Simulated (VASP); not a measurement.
# Neighbours in BN, shell by shell

BN, hexagonal, space group P6₃/mmc (No. 194), a = 2.503 Å and c = 6.774 Å. Cell and atoms were relaxed with r²SCAN in VASP.

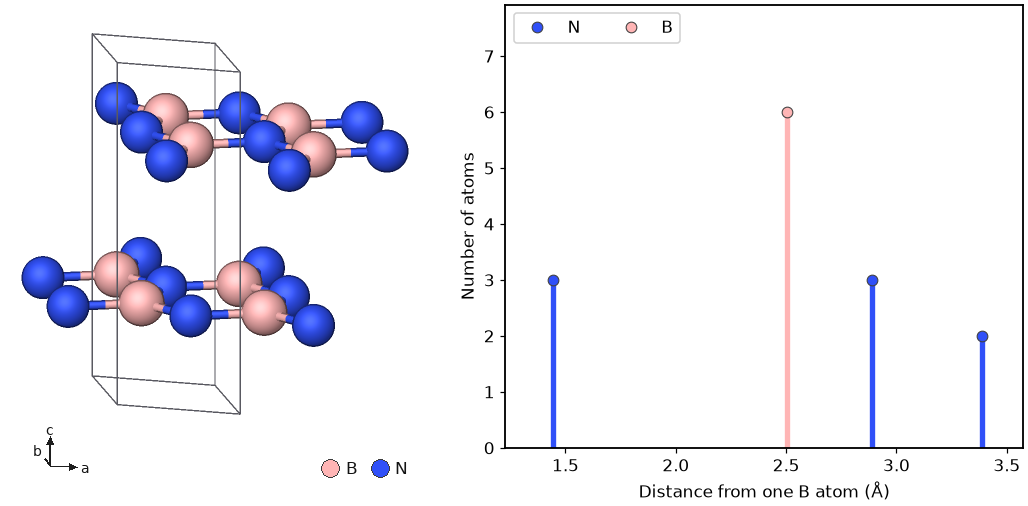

Counting outward from one B, the atoms come in shells: 3 N at 1.44 Å, 6 B at 2.50 Å, 3 N at 2.89 Å and 2 N at 3.39 Å. A pair distribution function has its peaks at these distances, each broadened by the atoms' motion. The nearest other B atoms lie 2.50 Å away, 1.73 times as far as the first shell.

| distance (Å) | element | atoms |
| --- | --- | --- |
| 1.445 | N | 3 |
| 2.503 | B | 6 |
| 2.890 | N | 3 |
| 3.387 | N | 2 |

The run (VASP, cell relaxation, r2SCAN, BN, 4 atoms, k-mesh 14×14×6, cutoff 520 eV) took 94 s on 8 MPI ranks of AMD EPYC 9R45 (Zen 5), shared host.
